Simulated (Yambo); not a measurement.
# Optical absorption of BN with and without excitons

BN, hexagonal, space group P6₃/mmc (No. 194); a = 2.504 Å and c = 6.661 Å. Yambo solved the Bethe–Salpeter equation on PBE bands, whose empty ones were raised by 1.45 eV, with 4 filled and 4 empty bands. The dashed curve leaves the interaction of electron and hole out. All lines were widened by a Gaussian of 0.48 eV.

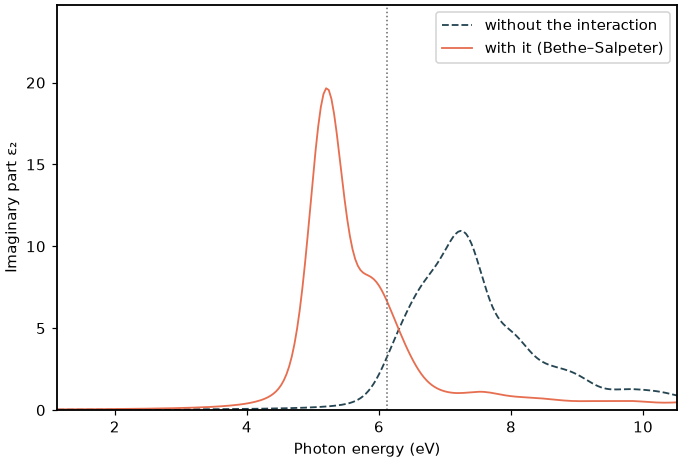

The dotted line marks the smallest vertical gap on the mesh, 6.12 eV. The run's lowest bright exciton lies at 5.20 eV, 0.92 eV below that gap: an electron and a hole bound to each other. The interaction adds strength to the first part of the spectrum. The tallest peak lies at 5.2 eV with the interaction and at 7.2 eV without.

On a mesh of 15 × 15 × 6 k-points a binding energy isn't settled, but the trend is clear. All energies rest on the gap that was put in, which can be off by over 1 eV. Only the bands nearest the gap take part, so both curves lack strength, most of all at high energy.

Values given without a source come from calculations.

Measured cost: 6.1 min on 8 MPI ranks of Arm Neoverse V2, shared host (Yambo, BSE, from stored screening, PBE, BN, 4 atoms, k-mesh 15×15×6, cutoff 72 Ry, 4 empty bands). The earlier runs whose files it reads are not counted.
